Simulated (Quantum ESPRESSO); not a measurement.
# Zone-centre vibrations of BN

BN in the hexagonal space group P6₃mc; a = 2.552 Å and c = 4.220 Å. The modes were computed with PBE in Quantum ESPRESSO, at the computed lattice constants. Each line is drawn with a width of 10 cm⁻¹, chosen for the plot; the lines are those of transverse modes, and the longitudinal ones of polar modes lie higher.

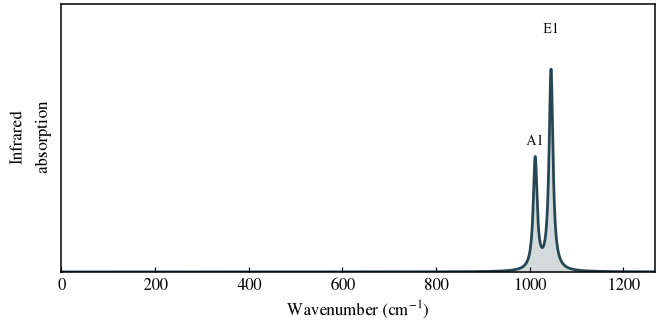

Of the 12 modes at the zone centre three are acoustic. The other 9 lie at six frequencies. In the infrared spectrum the E1 mode at 1045.8 cm⁻¹ is the strongest.

```
frequency (cm⁻¹)  modes  infrared (strongest = 100)
           474.0      2                           0
           945.9      2                           0
           956.3      1                           0
          1012.0      1                          55
          1045.8      2                         100
          1115.0      1                           0
```

Measured cost of this study's runs, whether or not they are used above (PBE, BN, 4 atoms, k-mesh 9×9×6, cutoff 72 Ry), on shared hosts:

| program | run | hardware | wall time |
| --- | --- | --- | --- |
| Quantum ESPRESSO's pw.x | SCF | 4 MPI ranks of Arm Neoverse V2 | 6.1 s |
| Quantum ESPRESSO's ph.x | phonons by linear response | 4 MPI ranks of Arm Neoverse V2 | 1.7 min |
| Quantum ESPRESSO's dynmat.x | zone-centre modes, IR and Raman | 1 thread of Arm Neoverse V2 | 0.47 s |

Each time is that of one step. Some steps read the files of earlier runs, which need not all be listed here.

[This study's Quantum ESPRESSO runs used version 7.5.]
